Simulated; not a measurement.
**Optical response of a layer of MoS2**

Aim: how much light one layer of MoS2 absorbs, and at which energies.

Method: DFT, PBE, plane-wave PAW, default files, scalar-relativistic, independent-particle optical response without local fields.

### Step 1. Starting point

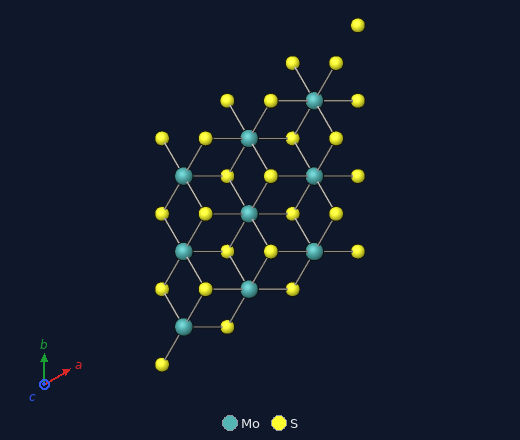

Start, viewed from above; molybdenum teal, sulfur yellow. 3×3×1 cells are drawn. Bonds to atoms that aren't drawn are left out. Some periodic images of atoms are drawn too.

The cell holds 3 atoms: 1 Mo and 2 S. Its edges and angles: a = 3.171 Å, b = 3.171 Å, c = 29.915 Å, α = 90.0°, β = 90.0°, γ = 60.0°. It derives from MoS2. One layer cut from layered MoS2. Vacuum lies along c. The height across the vacuum is the one that the program set for its solve, not the one typed.

Coordinates:

```cif
data_structure
_symmetry_space_group_name_H-M 'P 1'
_symmetry_Int_Tables_number 1
_cell_length_a 3.1710
_cell_length_b 3.1710
_cell_length_c 29.9150
_cell_angle_alpha 90.000
_cell_angle_beta 90.000
_cell_angle_gamma 60.000
_cell_volume 260.50
loop_
_atom_site_label
_atom_site_type_symbol
_atom_site_fract_x
_atom_site_fract_y
_atom_site_fract_z
_atom_site_occupancy
Mo1 Mo 0.33333 0.33333 0.31853 1
S2 S 0.00000 0.00000 0.26742 1
S3 S 0.66667 0.66667 0.36963 1
```

### Step 2. Relaxation

Spectra hang on bond lengths, so the cell is first brought to its minimum.

This step: DFT, PBE, plane-wave PAW, default files, scalar-relativistic, relaxation.

The input, input.yaml:

```yaml
crystal:
  lattice:
    - [3.171, 0.0, 0.0]
    - [1.5855, 2.74616656, 0.0]
    - [0.0, 0.0, 19.05749833]
  atoms:
    - { symbol: Mo, position: [0.33333333, 0.33333333, 0.5] }
    - { symbol: S, position: [0.0, 0.0, 0.41978227] }
    - { symbol: S, position: [0.66666667, 0.66666667, 0.58021773] }
  periodic: [true, true, false]
kpoints:
  mp_grid: { grid: [10, 10, 1] }
scf:
  occupations: { method: fermi_dirac, width: 0.05 }
hamiltonian:
  xc: pbe
  pseudopotentials: { kind: paw }
output:
  forces: true
  stress: true
relax:
  f_tol: 0.02
  max_steps: 50
  cell: {}
```

Started as:

```sh
dft run input.yaml --threads 4 --pin off --max-ram 8192MiB --backend cpu --events-out ev --progress --plain --runs-dir out
```

Numbers of over 12 decimals in the logs are rounded to 6 here.

The log of the run:

```text
Warning: crystal.periodic: the lattice vector that does not repeat stood 0.000° off the slab's normal, 19.057 Å along it as the deck builds it. The run solves the slab on a vector along the normal, 29.915 Å long, with every atom where it was (on the deck's vector they left 16.00 Å outside them, and the widest stretch free of ions among them is 1.53 Å). A fractional position that the run reports is one of the run's ce [...]
crystal.periodic: the lattice vector that does not repeat stood 0.000° off the slab's normal, 19.057 Å along it as the deck builds it. The run solves the slab on a vector along the normal, 29.915 Å long, with every atom where it was (on the deck's vector they left 16.00 Å outside them, and the widest stretch free of ions among them is 1.53 Å). A fractional position that the run reports is one of the run's cell, which [...]
Engine: dft, x86_64-unknown-linux-gnu
Pseudopotentials: kind: paw
Pseudopotential: Mo, paw, valence charge 14, recommended cutoff 420 eV (normal), Mo.paw
Pseudopotential: S, paw, valence charge 6, recommended cutoff 420 eV (normal), S.paw
Functional definition: PBE
  parameter kappa = 0.804
  parameter beta = 0.066725
  exchange = pbe_x(kappa = kappa, mu = beta*pi^2/3)
  correlation = pbe_c(beta = beta)
Crystal: 3 atoms, lattice volume = 260.503 Å³
Basis set: ecut = 420 eV, 5043 PW (Γ), exchange–correlation on 48×48×400 points (8 copies of the dense FFT grid, shifted against one another)
Bands: 17, of which v1, the nominal top of the filled ones, is band 13 counted from 1 (12 counted from 0)
Symmetry: 12 space group operations
Space group: P-3m1 (ITA 164), of the structure as read, at distance tolerance 6.4e-5 Å
k-points: 14 of 100
Non-local potential: Mo, projectors of the file, l = 0: 3, l = 1: 2, l = 2: 2, l = 3: 1
Non-local potential: S, projectors of the file, l = 0: 2, l = 1: 2, l = 2: 2
PAW form: soft (Blöchl's): semilocal exchange-correlation on the pseudo side does not see the compensation charge
PAW one-centre angular grid: Mo, 590 points (default); XC on 64 Gauss nodes
PAW one-centre angular grid: S, 110 points (default); XC on 64 Gauss nodes
Initial density: superposition of atomic densities (neutral atoms: chi_scale 0, normalization atom), corrected by the library's trained network
Initial wavefunctions: pseudopotential atomic-orbital guess
Functional: x = pbe(κ = 0.804, μ = 0.219515), c = pbe(β = 0.066725)
SCF iter   1: F=—  HF=-6761.921729 eV  |F-HF|=—  |Δ(HF+E_count)|=         —  Δρ=2.91e-3  dr2=1.47e-2  ethr=1.77e-3  ⟨swp⟩=14.7  Hψ=2382  notcnv=0
preconditioner: auto → LDOS  [insulator: Δε(μ)=0.398 eV  Ē_g=8.073 eV  σ=0.050 eV  W_gap=0.62  n_scr=16 (ndim 8)  ℏωp=9.8 eV  f_vac=0.767  D(μ)=1.15/eV (n_scr^D=8)  ε∞_Penn≈2.5  β→1.0]
SCF iter   2: F=—  HF=-6761.921770 eV  |F-HF|=—  |Δ(HF+E_count)|=   4.18e-5  Δρ=1.46e-3  dr2=6.31e-3  ethr=5.66e-5  ⟨swp⟩=3.1  Hψ=757  notcnv=0
SCF iter   3: F=—  HF=-6761.919754 eV  |F-HF|=—  |Δ(HF+E_count)|=   2.02e-3  Δρ=2.06e-4  dr2=1.85e-4  ethr=2.43e-5  ⟨swp⟩=3.4  Hψ=540  notcnv=0
SCF iter   4: F=—  HF=-6761.919750 eV  |F-HF|=—  |Δ(HF+E_count)|=   3.51e-6  Δρ=5.84e-5  dr2=9.66e-6  ethr=7.12e-7  ⟨swp⟩=3.6  Hψ=546  notcnv=0
SCF iter   5: F=—  HF=-6761.919615 eV  |F-HF|=—  |Δ(HF+E_count)|=   1.36e-4  Δρ=1.43e-5  dr2=5.19e-7  ethr=3.72e-8  ⟨swp⟩=2.8  Hψ=471  notcnv=0
SCF iter   6: F=-6761.919615 eV  HF=-6761.919615 eV  |F-HF|=8.29e-8  |Δ(HF+E_count)|=   3.06e-7  Δρ=3.28e-6  dr2=1.94e-8  ethr=3.85e-10  ⟨swp⟩=8.4  Hψ=1357  notcnv=0
SCF 1 converged in 6 iterations: F = -6761.919615 eV  dr2 = 1.94e-8
  greatest PAW one-centre occupation: 0.998 electrons in one spin orbital (limit 2), on the Mo atom at site 0 (counted from 0), in its partial waves of l = 0
relax step   1: F+E_penalty+E_count = -6761.91961490 eV  Δ(F+E_penalty+E_count) = +0.000e0 eV  max|allowed force component| = 1.101e0 eV/Å  Δτ_max = 0.0000 Å  P = +3.787 N/m  Ω = 260.503 Å³  fix = [c, alpha, beta]  reactions: c +0.000 N/m  (6 SCF iters, dr2 threshold 1.00e-7 eV, accepted)
Crystal: 3 atoms, lattice volume = 261.680 Å³
Basis set: ecut = 420 eV, 5127 PW (Γ), exchange–correlation on 48×48×400 points (8 copies of the dense FFT grid, shifted against one another)
Initial density: handed on by an earlier stage of this run
Initial wavefunctions: those handed on with the density
iter 1 solved again at ethr=1.84e-4 eV; its pass at ethr=3.10e-3 eV (dr2=4.79e-2 eV) is discarded
SCF iter   1: F=—  HF=-6761.996410 eV  |F-HF|=—  |Δ(HF+E_count)|=         —  Δρ=2.78e-3  dr2=4.20e-2  ethr=1.84e-4  ⟨swp⟩=2.1  Hψ=2013  notcnv=0
preconditioner: auto → LDOS  [metal: Δε(μ)=0.185 eV  Ē_g=7.781 eV  σ=0.050 eV  W_gap=0.48  n_scr=16 (ndim 8)  ℏωp=9.7 eV  f_vac=0.762  D(μ)=1.00/eV (n_scr^D=6)  β→1.0]
SCF iter   2: F=—  HF=-6761.994704 eV  |F-HF|=—  |Δ(HF+E_count)|=   1.71e-3  Δρ=2.00e-3  dr2=3.24e-2  ethr=1.61e-4  ⟨swp⟩=2.7  Hψ=407  notcnv=0
SCF iter   3: F=—  HF=-6761.990544 eV  |F-HF|=—  |Δ(HF+E_count)|=   4.16e-3  Δρ=2.61e-4  dr2=3.39e-4  ethr=1.25e-4  ⟨swp⟩=2.7  Hψ=409  notcnv=0
SCF iter   4: F=—  HF=-6761.990752 eV  |F-HF|=—  |Δ(HF+E_count)|=   2.08e-4  Δρ=1.16e-4  dr2=8.15e-5  ethr=1.30e-6  ⟨swp⟩=3.1  Hψ=511  notcnv=0
SCF iter   5: F=—  HF=-6761.990614 eV  |F-HF|=—  |Δ(HF+E_count)|=   1.39e-4  Δρ=3.21e-5  dr2=5.69e-6  ethr=3.14e-7  ⟨swp⟩=2.9  Hψ=425  notcnv=0
SCF iter   6: F=—  HF=-6761.990613 eV  |F-HF|=—  |Δ(HF+E_count)|=   9.37e-7  Δρ=1.49e-5  dr2=1.10e-6  ethr=2.19e-8  ⟨swp⟩=3.6  Hψ=549  notcnv=0
SCF iter   7: F=-6761.990613 eV  HF=-6761.990613 eV  |F-HF|=1.45e-8  |Δ(HF+E_count)|=   9.78e-8  Δρ=2.85e-6  dr2=3.32e-8  ethr=1.15e-9  ⟨swp⟩=6.9  Hψ=1156  notcnv=0
SCF 2 converged in 7 iterations: F = -6761.990613 eV  dr2 = 3.32e-8
relax step   2: F+E_penalty+E_count = -6761.99061273 eV  Δ(F+E_penalty+E_count) = -7.100e-2 eV  max|allowed force component| = 1.942e-1 eV/Å  Δτ_max = 0.0769 Å  P = -0.325 N/m  Ω = 261.680 Å³  energy of the carried Pulay correction = -2.980e-5 eV  fix = [c, alpha, beta]  reactions: c -0.000 N/m  (7 SCF iters, dr2 threshold 3.00e-7 eV, accepted)
Crystal: 3 atoms, lattice volume = 262.751 Å³
Basis set: ecut = 420 eV, 5175 PW (Γ), exchange–correlation on 48×48×400 points (8 copies of the dense FFT grid, shifted against one another)
iter 1 solved again at ethr=2.71e-6 eV; its pass at ethr=3.10e-3 eV (dr2=7.05e-4 eV) is discarded
SCF iter   1: F=—  HF=-6761.993644 eV  |F-HF|=—  |Δ(HF+E_count)|=         —  Δρ=4.95e-4  dr2=7.40e-4  ethr=2.71e-6  ⟨swp⟩=4.6  Hψ=2196  notcnv=0
preconditioner: auto → LDOS  [insulator: Δε(μ)=0.218 eV  Ē_g=7.777 eV  σ=0.050 eV  W_gap=0.55  n_scr=16 (ndim 8)  ℏωp=9.7 eV  f_vac=0.764  D(μ)=1.09/eV (n_scr^D=8)  ε∞_Penn≈2.6  β→1.0]
SCF iter   2: F=—  HF=-6761.993566 eV  |F-HF|=—  |Δ(HF+E_count)|=   7.74e-5  Δρ=2.78e-4  dr2=3.50e-4  ethr=2.71e-6  ⟨swp⟩=3.1  Hψ=495  notcnv=0
SCF iter   3: F=—  HF=-6761.993520 eV  |F-HF|=—  |Δ(HF+E_count)|=   4.66e-5  Δρ=5.77e-5  dr2=1.61e-5  ethr=1.34e-6  ⟨swp⟩=3.3  Hψ=484  notcnv=0
SCF iter   4: F=—  HF=-6761.993395 eV  |F-HF|=—  |Δ(HF+E_count)|=   1.24e-4  Δρ=8.78e-6  dr2=1.48e-7  ethr=1.15e-9  ⟨swp⟩=6.5  Hψ=1552  notcnv=0
SCF iter   5: F=-6761.993395 eV  HF=-6761.993395 eV  |F-HF|=4.62e-9  |Δ(HF+E_count)|=   5.17e-8  Δρ=1.67e-6  dr2=1.23e-8  ethr=5.70e-10  ⟨swp⟩=4.0  Hψ=1107  notcnv=0
SCF 3 converged in 5 iterations: F = -6761.993395 eV  dr2 = 1.23e-8
relax step   3: F+E_penalty+E_count = -6761.99339546 eV  Δ(F+E_penalty+E_count) = -2.783e-3 eV  max|allowed force component| = 1.235e-2 eV/Å  Δτ_max = 0.0154 Å  P = -0.010 N/m  Ω = 262.751 Å³  energy of the carried Pulay correction = -5.681e-5 eV  fix = [c, alpha, beta]  reactions: c -0.000 N/m  (5 SCF iters, dr2 threshold 3.00e-7 eV, accepted)
Initial wavefunctions: pseudopotential atomic-orbital guess (no wavefunctions were taken with the density)
iter 1 solved again at ethr=1.02e-7 eV; its pass at ethr=3.10e-3 eV (dr2=2.65e-5 eV) is discarded
SCF iter   1: F=—  HF=-6761.993270 eV  |F-HF|=—  |Δ(HF+E_count)|=         —  Δρ=2.46e-5  dr2=5.18e-8  ethr=1.02e-7  ⟨swp⟩=6.5  Hψ=3545  notcnv=0
preconditioner: auto → LDOS  [insulator: Δε(μ)=0.223 eV  Ē_g=7.782 eV  σ=0.050 eV  W_gap=0.55  n_scr=16 (ndim 8)  ℏωp=9.7 eV  f_vac=0.764  D(μ)=1.09/eV (n_scr^D=8)  ε∞_Penn≈2.6  β→1.0]
SCF iter   2: F=—  HF=-6761.993447 eV  |F-HF|=—  |Δ(HF+E_count)|=   1.77e-4  Δρ=1.32e-6  dr2=6.24e-9  ethr=1.99e-10  ⟨swp⟩=4.9  Hψ=797  notcnv=0
SCF iter   3: F=—  HF=-6761.993447 eV  |F-HF|=—  |Δ(HF+E_count)|=   4.19e-7  Δρ=6.79e-7  dr2=1.67e-9  ethr=2.40e-11  ⟨swp⟩=3.2  Hψ=549  notcnv=0
SCF iter   4: F=—  HF=-6761.993447 eV  |F-HF|=—  |Δ(HF+E_count)|=   3.76e-7  Δρ=1.20e-7  dr2=3.08e-11  ethr=6.41e-12  ⟨swp⟩=3.6  Hψ=555  notcnv=0
SCF iter   5: F=-6761.993447 eV  HF=-6761.993447 eV  |F-HF|=6.03e-9  |Δ(HF+E_count)|=   4.23e-8  Δρ=3.17e-8  dr2=7.06e-12  ethr=1.00e-12  ⟨swp⟩=10.4  Hψ=1694  notcnv=0
SCF 4 converged in 5 iterations: F = -6761.993447 eV  dr2 = 7.06e-12
relax step   4: F+E_penalty+E_count = -6761.99344704 eV  Δ(F+E_penalty+E_count) = -5.158e-5 eV  max|allowed force component| = 1.237e-2 eV/Å  Δτ_max = 0.0000 Å  P = -0.011 N/m  Ω = 262.751 Å³  fix = [c, alpha, beta]  reactions: c -0.000 N/m  stress off target by 1.05e-2 N/m on what of the cell is left free  SCF on the basis re-selected at this cell (its energy is not comparable with the rows above)  (5 SCF iters)
basis re-selected at this cell: Δ(F+E_penalty+E_count) = -5.158e-5 eV, ΔP = -0.001 N/m vs the last step (what re-selecting the basis moved, of the pressure what is left beyond the Pulay correction that the steps carried, after the strain that the cell walked since its last selection, with what the two solves' SCF thresholds leave and, on support functions, any second-order correction that the steps lacked; it is no m [...]
SCF converged after 5 iterations
Free energy (F): -6761.993447 eV
Harris-Foulkes:  -6761.993447 eV  (|F-HF|=6.03e-9)
Internal energy: -6761.984590 eV  (E = F + TS)
E sigma→0 (E₀):  -6761.989018 eV
Entropy (-TS):   -0.008857 eV (-2.952 meV/atom)
Fermi energy:    -5.105337 eV
--- Per-component energies (eV) ---
  E_band       = -576.406063
  E_kinetic    = 654.017597
  E_local      = -43794.632478  (includes V_loc(G=0)·N_el)
  E_nonlocal   = 199.328180
  E_hartree    = 21460.846680
  E_xc         = -377.420559
  E_vxc        = -403.522238  (∫ρ·V_xc dr)
  E_paw        = -4401.485895  (= ΣΔE_a)
  E_vpaw       = -153.290254  (= ΣTr[D̂ρ^β])
  E_aug_tail   = 0.000047  (compensation charges beyond the density's cutoff)
  E_ewald      = 19497.361838
  E_smearing   = -0.008857  (= −TS)
  E_closure    = 0.000000  (closes the sum)
  Σ components = -6761.993447   (vs F -6761.993447, Δ=0.00e0)
--- Forces (eV/Å), atoms counted from 1 ---
  atom   1  Mo     0.00000000     0.00000000     0.00000000
  atom   2  S      0.00000000     0.00000000     0.01236695
  atom   3  S      0.00000000    -0.00000000    -0.01236695
  max |Σ_I F_I| component: 4.63e-18 eV/Å
--- 2D stress c σ (N/m, compression-positive) ---
       -0.010510       0.000000      -0.000000
       -0.000000      -0.010510      -0.000000
       -0.000000      -0.000000      -0.000000
  P = ½ c Tr σ = -0.0105 N/m
--- Relaxed structure (3 steps of the walk, 3 accepted, 1 SCFs on fresh bases) ---
  F+E_penalty+E_count = -6761.99344704 eV   max|allowed force component| = 1.237e-2 eV/Å   (the final SCF, on the basis selected at the relaxed cell)
  cell:  # Å, volume = 262.7513 Å³
    - [3.184657, 0, 0]
    - [1.592328, 2.757994, 0]
    - [0, 0, 29.914997]
  atoms:
    - { symbol: Mo, position: [0.333333, 0.333333, 0.318527] }
    - { symbol: S, position: [-2.1531466599604367e-18, 0, 0.265369] }
    - { symbol: S, position: [0.666667, 0.666667, 0.371686] }
```

Wall time 9.9 s (4 threads of Intel Xeon Platinum 8175M at 2.50GHz (Skylake/Cascade Lake), shared host); peak memory 0.62 GiB.

With the open boundary the program solves in a cell lengthened to 29.9 Å along the normal; volumes below are of that cell.

The steps of the relaxation:

| step | energy less that of the first step (eV) | largest force component (eV/Å) | volume (Å³) |
| --- | --- | --- | --- |
| 1 | 0.0000 | 1.1008 | 260.50 |
| 2 | -0.0710 | 0.1942 | 261.68 |
| 3 | -0.0738 | 0.0124 | 262.75 |
| 4* | -0.0738 | 0.0124 | 262.75 |

Relaxation steps marked * repeat the geometry before them on a plane-wave basis chosen anew for their cell, so energy and pressure can jump there.

The run keeps the 12 symmetry operations that it works with, so distortions that break them were not tested.

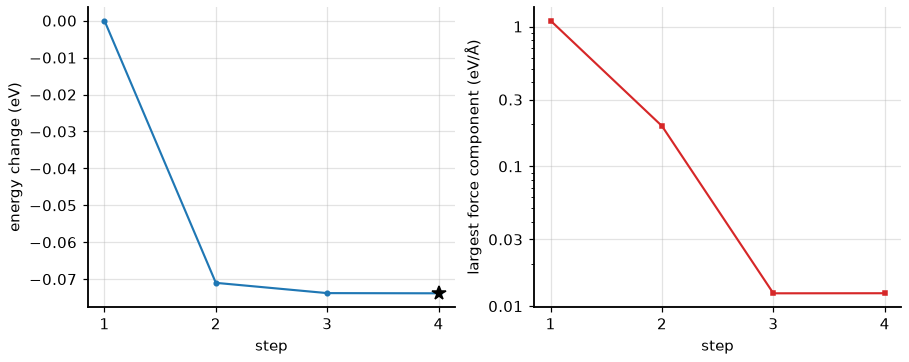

Energy and largest force along the relaxation. Stars mark steps on a basis chosen anew.

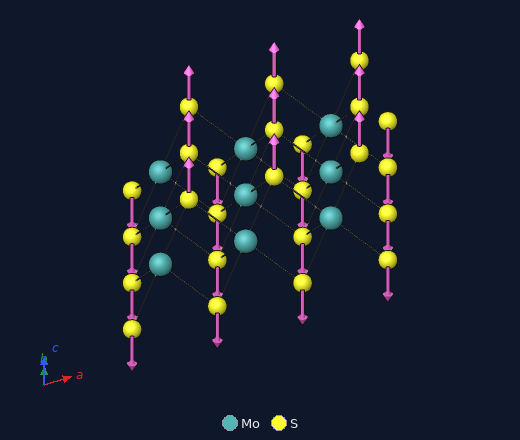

Displacements in the relaxation, exaggerated, measured against the changing cell; the longest in the cell stands for 0.06 Å. Bonds to atoms that aren't drawn are left out. 3×3×1 cells are drawn. Some periodic images of atoms are drawn too.

```
cell as run  before  after  change
      a (Å)   3.171  3.185  +0.4 %
      b (Å)   3.171  3.185  +0.4 %
```

The atoms that moved most (Å, along periodic axes as changes of fractional coordinates times the final cell, across vacuum about the mean position):

```csv
atom,dx,dy,dz,length
S3,0.000,0.000,0.061,0.061
S2,0.000,0.000,-0.061,0.061
```

The relaxed structure:

```cif
data_structure
_symmetry_space_group_name_H-M 'P 1'
_symmetry_Int_Tables_number 1
_cell_length_a 3.1847
_cell_length_b 3.1847
_cell_length_c 29.9150
_cell_angle_alpha 90.000
_cell_angle_beta 90.000
_cell_angle_gamma 60.000
_cell_volume 262.75
loop_
_atom_site_label
_atom_site_type_symbol
_atom_site_fract_x
_atom_site_fract_y
_atom_site_fract_z
_atom_site_occupancy
Mo1 Mo 0.33333 0.33333 0.31853 1
S2 S 0.00000 0.00000 0.26537 1
S3 S 0.66667 0.66667 0.37169 1
```

The relaxation ends with a largest force component of 0.012 eV/Å.

### Step 3. Ground state and bands

The self-consistent density comes first; it also tells whether there is a gap, which decides the occupations and the need for a Drude term.

This step: DFT, PBE, plane-wave PAW, default files, scalar-relativistic, ground state.

The cell differs from the one that the last finished run ended in (c 29.915 → 18.180 Å).

The input, input.yaml:

```yaml
crystal:
  lattice:
    - [3.1846569968, 0.0, 0.0]
    - [1.5923284984, 2.7579938616, 0.0]
    - [0.0, 0.0, 18.18]
  atoms:
    - { symbol: Mo, position: [0.3333333333, 0.3333333333, 0.5] }
    - { symbol: S, position: [0.0, 0.0, 0.4125276644] }
    - { symbol: S, position: [0.6666666667, 0.6666666667, 0.5874723356] }
kpoints:
  mp_grid: { grid: [10, 10, 1] }
  band_path:
    path:
      - [0.0, 0.0, 0.0]
      - [0.0, -0.5, 0.0]
      - [0.33333333, -0.33333333, 0.0]
      - [0.0, 0.0, 0.0]
    npoints: 20
scf:
  occupations: { method: fermi_dirac, width: 0.05 }
  n_extra_bands: 7
hamiltonian:
  xc: pbe
  pseudopotentials: { kind: paw }
output:
  forces: true
  stress: true
  populations: true
  write_bands: true
```

The log of the run:

```text
[...]
Crystal: 3 atoms, lattice volume = 159.680 Å³
Basis set: ecut = 420 eV, 3145 PW (Γ), exchange–correlation on 48×48×250 points (8 copies of the dense FFT grid, shifted against one another)
Bands: 20, of which v1, the nominal top of the filled ones, is band 13 counted from 1 (12 counted from 0)
Symmetry: 12 space group operations
[...]
k-points: 14 of 100
[...]
SCF iter   1: F=—  HF=-6761.994872 eV  |F-HF|=—  |Δ(HF+E_count)|=         —  Δρ=3.18e-3  dr2=1.89e-2  ethr=1.77e-3  ⟨swp⟩=10.1  Hψ=2006  notcnv=0  defer=6
[...]
SCF iter   6: F=-6761.993451 eV  HF=-6761.993451 eV  |F-HF|=4.33e-8  |Δ(HF+E_count)|=   2.47e-7  Δρ=4.15e-6  dr2=2.05e-8  ethr=3.85e-10  ⟨swp⟩=12.9  Hψ=1512  notcnv=0
SCF 1 converged in 6 iterations: F = -6761.993451 eV  dr2 = 2.05e-8
[...]
NSCF: frozen V_eff on 61 k-points
SCF converged after 6 iterations
Free energy (F): -6761.993451 eV
[...]
Internal energy: -6761.984594 eV  (E = F + TS)
E sigma→0 (E₀):  -6761.989022 eV
Entropy (-TS):   -0.008857 eV (-2.952 meV/atom)
Fermi energy:    0.343348 eV
[...]
--- Forces (eV/Å), atoms counted from 1 ---
  atom   1  Mo     0.00000000    -0.00000000     0.00000000
  atom   2  S      0.00000000     0.00000000     0.01237730
  atom   3  S     -0.00000000    -0.00000000    -0.01237730
  max |Σ_I F_I| component: 9.25e-18 eV/Å
--- Stress (GPa, compression-positive) ---
       -0.005835       0.000000       0.000000
        0.000000      -0.005835       0.000000
        0.000000       0.000000      -0.039499
  P = ⅓ Tr σ = -0.0171 GPa (-0.171 kbar)
--- Band table (eV; the first three rows and the last of 14) ---
  k-point 0: bands = [... 9 lower, -2.6339, -0.6169, -0.5773, -0.5773, 0.1341, 0.1341, 3.5007, 3.5007, ... 3 higher]
  k-point 1: bands = [... 9 lower, -2.2220, -1.4417, -1.0660, -0.6464, 0.4137, 0.5943, 3.0324, 3.4271, ... 3 higher]
  k-point 2: bands = [... 9 lower, -3.1248, -1.8633, -1.5310, -0.8828, 0.7110, 1.0150, 2.6557, 3.3884, ... 3 higher]
  k-point 13: bands = [... 9 lower, -3.8212, -3.4470, -3.1794, 0.6050, 0.6803, 1.4954, 3.0393, 3.9758, ... 3 higher]
--- Löwdin populations: 3 sites ---
  site symbol       q [e]
     0     Mo     13.6260
     1      S      6.0889
     2      S      6.0889
  spilling = 0.007545 (of n_electrons = 26.000000)
```

It took 2.2 s on 4 threads; peak memory 0.48 GiB.

Read-outs, printed or worked out from the files:

| Item | Value |
| --- | --- |
| free energy | -6761.9935 eV |
| Fermi energy | 0.3433 eV |
| electrons | 26 |
| symmetry operations | 12 |
| gap on the path | 0 eV |

There are states at the Fermi level within the smearing, so the occupations stay smeared and the carriers get a Drude term. The cell is left with forces up to 0.01 eV/Å after its relaxation.

The electronic bands at the labelled points (eV, zero at the Fermi level; # counts the bands kept):

```
point     #4     #5     #6     #7     #8     #9   #10   #11
    Γ  -2.98  -0.96  -0.92  -0.92  -0.21  -0.21  3.16  3.16
    M  -4.01  -2.83  -2.11  -1.58   1.06   1.76  3.33  4.21
    K  -3.88  -3.88  -3.73   0.46   0.46   0.81  3.17  3.17
    Γ  -2.98  -0.96  -0.92  -0.92  -0.21  -0.21  3.16  3.16
```

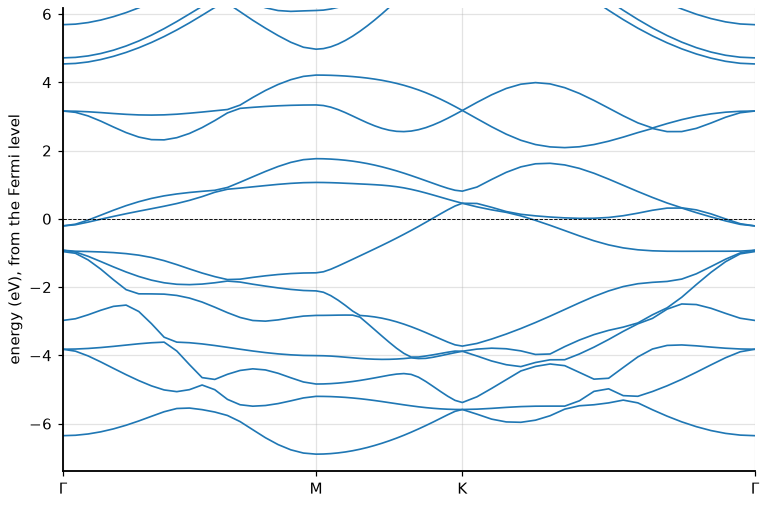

Electronic bands along the path.

(Continued in part 2 of 2.)

[Logs are printed without paths, hosts, clocks, repeated set-up lines and the standing remarks that a program may print on its own settings, such as how far it seeks lower states.]

[Hosts, paths, dates, database ids (printed as entryN), source tags and the programs' standing remarks are cut or masked in the printed files.]
